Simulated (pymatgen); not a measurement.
# Simulated X-ray powder pattern of BaAlBO₃F₂

BaAlBO₃F₂ is hexagonal, space group P6̄2c (No. 190). What is shown is a simulation from the crystal structure: Co Kα radiation (1.7903 Å), from 5° to 60°, kinematic theory, B factors of 0.5 to 1.0 Å². Lines under 1 % of the strongest are left out.

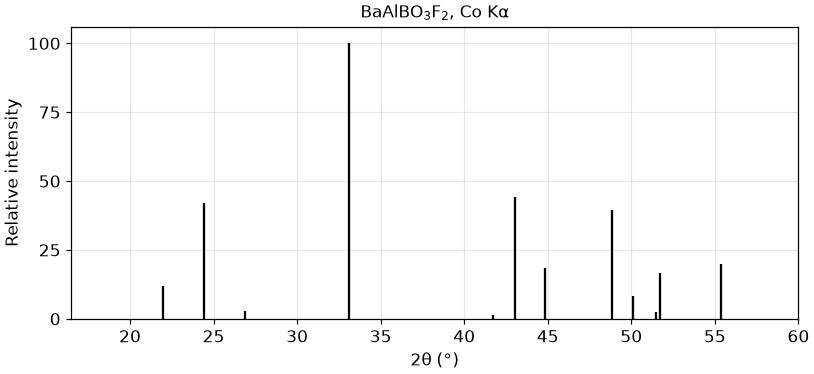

## Exercises

1. Which spacing of lattice planes gives the strongest line?
2. Where would the line at 48.84° stand with Cu Kα radiation (1.54184 Å)?
3. (110) stands at 43.04° and (004) at 44.85°. What are a and c of this hexagonal cell?

## Answers

1. d = λ / (2 sin θ) = 1.7903 / (2 × sin 16.560°) = 3.141 Å; the planes are (102).
2. The spacing stays at 2.165 Å, so sin θ = 1.54184 / (2 × 2.165) = 0.3561 and 2θ = 41.7°.
3. (110) gives a = d√(4(h² + hk + k²)/3) = 2.440 × 2.000 = 4.88 Å; (004) gives c = 4d = 4 × 2.346 = 9.38 Å.

Measured cost: 1.5 s on 1 thread of Arm Neoverse V1, shared host (pymatgen, X-ray powder pattern, BaAlBO3F2).
